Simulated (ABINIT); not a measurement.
# A GW chain in ABINIT: SnS2 (Berndtite-2T)

Aim: the G0W0 gap of SnS2 (Berndtite-2T) on PBEsol, step by step.

Calculated with ABINIT 10.8.3; PBEsol and many-body steps on it, plane waves.

The database entry behind the starting cell differs from later determinations by our own check (c about 0.5 % short), so it need not match the best structure at ambient conditions.

## 1. The starting structure

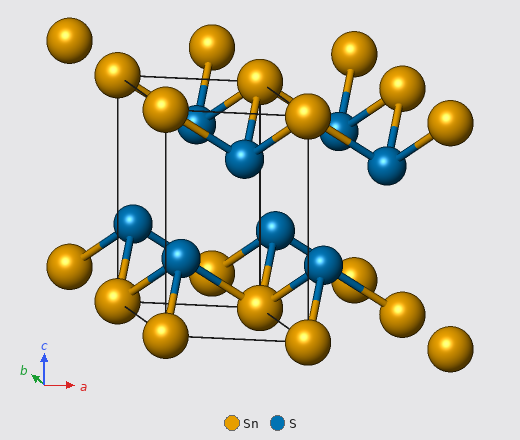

The starting structure, seen slightly off an axis (tin orange, sulfur blue). 2×2×1 cells are drawn. Bonds to atoms that aren't drawn are left out. Some periodic images of atoms are drawn too.

The cell and positions come from the Crystallography Open Database and are kept as given unless a step says otherwise.

## 2. Ground state

This step: ABINIT 10.8.3; DFT, PBEsol, plane waves, norm-conserving pseudopotentials.

The ground-state density comes first.

The input, run.abi:

```
acell 3*1.0 Angstrom
rprim 
  3.639000000016 -0.000000000004 0.000000000000
  -1.819500000005 3.151466444388 0.000000000000
  0.000000000000 0.000000000000 5.868000000000
ntypat 2
znucl 50 16
natom 3
typat 1 2 2
xred 
  0.000000000000 0.000000000000 0.000000000000
  0.333333333333 0.666666666667 0.250000000000
  0.666666666667 0.333333333333 0.750000000000
pp_dirpath "pseudos"
pseudos "Sn.upf, S.upf"
ecut 38
ngkpt 6 6 4
nshiftk 1
shiftk 0 0 0
kptopt 1
chksymbreak 0
nband 22
occopt 1
tolvrs 1e-10
nstep 60
prtwf 0
optforces 0
optstress 0
indata_prefix "in"
outdata_prefix "out"
tmpdata_prefix "tmp"
```

Started as:

```bash
> OMP_NUM_THREADS=1 mpirun -n 4 abinit run.abi > log
```

Numbers of over 12 decimals in the logs are rounded to 6 here.

Output:

```text
.Version 10.8.3 of ABINIT. v10.8.2 released Aug 2026.

 Symmetries : space group P-3 m 1 (#164); Bravais hP (primitive hexag.)
================================================================================
 Values of the parameters that define the memory need of the present run
     intxc =       0    ionmov =       0      iscf =       7    lmnmax =       6
     lnmax =       6     mgfft =      64  mpssoang =       3    mqgrid =    3078
     natom =       3  nloc_mem =       1    nspden =       1   nspinor =       1
    nsppol =       1      nsym =      12    n1xccc =    2501    ntypat =       2
    occopt =       1   xclevel =       2
-    mband =          22        mffmem =           1         mkmem =           6
       mpw =        5137          nfft =      102400          nkpt =          24
================================================================================
  Rough estimation (10% accuracy) of disk space for files :
================================================================================

--------------------------------------------------------------------------------
------------- Echo of variables that govern the present computation ------------
--------------------------------------------------------------------------------
 -outvars: echo values of preprocessed input variables --------
            acell      1.8897261259E+00  1.8897261259E+00  1.8897261259E+00 Bohr

      chksymbreak           0
             ecut      3.80000000E+01 Hartree
-          fftalg         312

              ixc     -116133
              kpt      0.00000000E+00  0.00000000E+00  0.00000000E+00
                       1.66666667E-01  0.00000000E+00  0.00000000E+00
                       3.33333333E-01  0.00000000E+00  0.00000000E+00
                       5.00000000E-01  0.00000000E+00  0.00000000E+00
                       1.66666667E-01  1.66666667E-01  0.00000000E+00
                       3.33333333E-01  1.66666667E-01  0.00000000E+00
                       3.33333333E-01  3.33333333E-01  0.00000000E+00
                       0.00000000E+00  0.00000000E+00  2.50000000E-01
                       1.66666667E-01  0.00000000E+00  2.50000000E-01
   [... 13 further rows ...]
                       3.33333333E-01  1.66666667E-01  5.00000000E-01
                       3.33333333E-01  3.33333333E-01  5.00000000E-01
         kptrlatt        6    0    0      0    6    0      0    0    4
          kptrlen      4.12602802E+01
P           mkmem           6
            natom           3
            nband          22
            ngfft          40      40      64
             nkpt          24
            nstep          60
             nsym          12
           ntypat           2
              occ      2.000000  2.000000  2.000000  2.000000  2.000000  2.000000
                       2.000000  2.000000  2.000000  2.000000  2.000000  2.000000
                       2.000000  2.000000  2.000000  2.000000  2.000000  0.000000
                       0.000000  0.000000  0.000000  0.000000
        optforces           0
        optstress           0
            prtwf           0
            rprim      3.6390000000E+00 -4.0000000000E-12  0.0000000000E+00
[...]
spgroup         164

           tolvrs      1.00000000E-10

             xred      0.0000000000E+00  0.0000000000E+00  0.0000000000E+00
[...]
znucl       50.00000   16.00000

================================================================================

 chkinp: Checking input parameters for consistency.

================================================================================
== DATASET  1 ==================================================================
-   mpi_nproc: 4, omp_nthreads: 1 (-1 if OMP is not activated)

--- !DatasetInfo
iteration_state: {dtset: 1, }
dimensions: {natom: 3, nkpt: 24, mband: 22, nsppol: 1, nspinor: 1, nspden: 1, mpw: 5137, }
cutoff_energies: {ecut:  38.0, pawecutdg:  -1.0, }
electrons: {nelect:   3.40000000E+01, charge:   0.00000000E+00, occopt:   1.00000000E+00, tsmear:   1.00000000E-02, }

 Real(R)+Recip(G) space primitive vectors, cartesian coordinates (Bohr,Bohr^-1):
 R(1)=  6.8767134  0.0000000  0.0000000  G(1)=  0.1454183  0.0839573  0.0000000
 R(2)= -3.4383567  5.9554085  0.0000000  G(2)=  0.0000000  0.1679146  0.0000000
 R(3)=  0.0000000  0.0000000 11.0889129  G(3)=  0.0000000  0.0000000  0.0901802
 Unit cell volume ucvol=  4.5413131E+02 bohr^3
 Angles (23,13,12)=  9.00000000E+01  9.00000000E+01  1.20000000E+02 degrees

 getcut: wavevector=  0.0000  0.0000  0.0000  ngfft=  40  40  64
         ecut(hartree)=     38.000   => boxcut(ratio)=   2.07986

--- Pseudopotential description ------------------------------------------------
- Sn Generated using ONCVPSP code by D. R. Hamann
- 50.00000  22.00000  180301                  znucl, zion, pspdat
12 -116133 2 -1 1628                          pspcod,pspxc,lmax,lloc,mmax
     nproj     2     2     2
  pspatm : epsatm=   27.40034533
         --- l  ekb(1:nproj) -->
[...]
pspatm: atomic psp has been read  and splines computed

- S Generated using ONCVPSP code by D. R. Hamann
- 16.00000   6.00000  180301                  znucl, zion, pspdat
12 -116133 2 -1 1146                          pspcod,pspxc,lmax,lloc,mmax
     nproj     2     2     2
  pspatm : epsatm=    8.71840686
         --- l  ekb(1:nproj) -->
[...]
pspatm: atomic psp has been read  and splines computed

   1.52446341E+03                                ecore*ucvol(ha*bohr**3)
--------------------------------------------------------------------------------

_setup2: Arith. and geom. avg. npw (full set) are    5081.979    5081.955

================================================================================

--- !BeginCycle
iteration_state: {dtset: 1, }
solver: {iscf: 7, nstep: 60, nline: 4, wfoptalg: 0, }
tolerances: {tolvrs: 1.00E-10, }

     iter   Etot(hartree)      deltaE(h)  residm     vres2
 ETOT  1  -242.99300427346    -2.430E+02 2.966E-01 2.965E+02
 ETOT  2  -243.49229546556    -4.993E-01 3.175E-02 6.760E+01
 ETOT  3  -243.49943775646    -7.142E-03 1.939E-03 7.872E-01
 ETOT  4  -243.49949274964    -5.499E-05 7.988E-03 4.063E-02
 ETOT  5  -243.49949490151    -2.152E-06 3.737E-03 1.373E-02
 ETOT  6  -243.49949764127    -2.740E-06 8.506E-04 2.211E-03
 ETOT  7  -243.49949776705    -1.258E-07 9.060E-04 3.330E-05
 ETOT  8  -243.49949776842    -1.368E-09 1.230E-04 1.542E-05
 ETOT  9  -243.49949776938    -9.533E-10 1.560E-04 5.677E-08
 ETOT 10  -243.49949776938    -6.054E-12 5.612E-05 2.029E-09
 ETOT 11  -243.49949776938     2.501E-12 2.887E-05 6.142E-11

 At SCF step   11       vres2   =  6.14E-11 < tolvrs=  1.00E-10 =>converged.

--- !ResultsGS
iteration_state: {dtset: 1, }
comment   : Summary of ground state results
lattice_vectors:
- [  6.8767134,  -0.0000000,   0.0000000, ]
- [ -3.4383567,   5.9554085,   0.0000000, ]
- [  0.0000000,   0.0000000,  11.0889129, ]
lattice_lengths: [   6.87671,    6.87671,   11.08891, ]
lattice_angles: [ 90.000,  90.000, 120.000, ] # degrees, (23, 13, 12)
lattice_volume:   4.5413131E+02
convergence: {deltae:  2.501E-12, res2:  6.142E-11, residm:  2.887E-05, diffor:  0.000E+00, }
etotal    :  -2.43499498E+02
entropy   :   0.00000000E+00
fermie    :   1.77283195E-01
cartesian_stress_tensor: null
pressure_GPa: null
xred      :
- [  0.0000E+00,   0.0000E+00,   0.0000E+00, Sn]
- [  3.3333E-01,   6.6667E-01,   2.5000E-01,  S]
- [  6.6667E-01,   3.3333E-01,   7.5000E-01,  S]
cartesian_forces: null
force_length_stats: {min: null, max: null, mean: null, }

 Integrated electronic density in atomic spheres:
 ------------------------------------------------
 Atom  Sphere_radius  Integrated_density
[...]
2        2.00000          3.85842243
    3        2.00000          3.85842243
================================================================================

 ----iterations are completed or convergence reached----

 Mean square residual over all n,k,spin=   15.553E-08; max=  28.870E-06
 reduced coordinates (array xred) for    3 atoms
       0.000000000000      0.000000000000      0.000000000000
       0.333333333333      0.666666666667      0.250000000000
       0.666666666667      0.333333333333      0.750000000000
 rms dE/dt=  0.0000E+00; max dE/dt=  0.0000E+00; dE/dt below (all hartree)
    1       0.000000000000      0.000000000000      0.000000000000
    2       0.000000000000      0.000000000000      0.000000000000
    3       0.000000000000      0.000000000000      0.000000000000

 cartesian coordinates (angstrom) at end:
    1      0.000000     0.000000     0.000000
    2      2e-12     2.100978     1.467000
    3      1.819500     1.050489     4.401000
 length scales=  1.889726125908  1.889726125908  1.889726125908 bohr
              =  1.000000000000  1.000000000000  1.000000000000 angstroms
 prteigrs : about to open file out_EIG
 Fermi (or HOMO) energy (hartree) =   0.17728   Average Vxc (hartree)=  -0.37040
 Eigenvalues (hartree) for nkpt=  24  k points:
 kpt#   1, nband= 22, wtk=  0.00694, kpt=  0.0000  0.0000  0.0000 (reduced coord)
  -4.55578   -2.93223   -2.93223   -2.93204   -0.59191   -0.59191   -0.59014   -0.58910
  -0.58910   -0.33419   -0.25602   -0.03360    0.15271    0.15271    0.16299    0.16299
   0.17728    0.24561    0.30618    0.37350    0.37350    0.50022
 prteigrs : prtvol=0 or 1, do not print more k-points.

--- !EnergyTerms
iteration_state     : {dtset: 1, }
comment             : Components of total free energy in Hartree
kinetic             :  8.48273036486238E+01
hartree             :  1.00311206924564E+02
xc                  : -3.31496082023189E+01
Ewald energy        : -1.11605022302957E+02
psp_core            :  3.35687797161655E+00
local_psp           : -2.83960461503377E+02
non_local_psp       : -3.27979430553046E+00
total_energy        : -2.43499497769379E+02
total_energy_eV     : -6.62595888450495E+03
band_energy         : -3.27282944300811E+01

== END DATASET(S) ==============================================================
================================================================================

 -outvars: echo values of variables after computation  --------
           etotal     -2.4349949777E+02
            nband          22
             nkpt          24
          spgroup         164
 [... the other variables as echoed above ...]

 Calculation completed.
```

The job ended after 30 s (4 MPI ranks of Arm Neoverse V1, shared host; peak memory 0.36 GiB; 2 min of CPU time).

This step gave:

```
total energy               : -6625.9589 eV
gap                        : 1.366 eV
k of the valence top       : 0, 0, 0
k of the conduction bottom : 0.5, 0, 0.25
least direct gap           : 1.859 eV
```

The gap is indirect, with the least direct gap 0.49 eV higher.

(Continued in part 2 of 3.)

[Paths, hosts, dates, memory and timing lines, banners, echoed tables and standing remarks are left out of the program output.]

[Logs are printed without paths, hosts, clocks, repeated set-up lines and the standing remarks that a program may print on its own settings, such as how far it seeks lower states.]

[Runs of the session that timed out or met a known fault of the program may be left out.]

[Hosts, paths, dates, database ids (printed as entryN), source tags and the programs' standing remarks are cut or masked in the printed files.]

[G0W0 gaps are taken among the corrected bands and points alone; a level outside them can change the order at an edge.]

[Where the unnamed code stands beside ABINIT at settings called matched, ABINIT's density can come from a denser mesh and the files from another edition; pairs whose starting gaps differed by over 0.03 eV were left out, so agreement reads better than it is.]
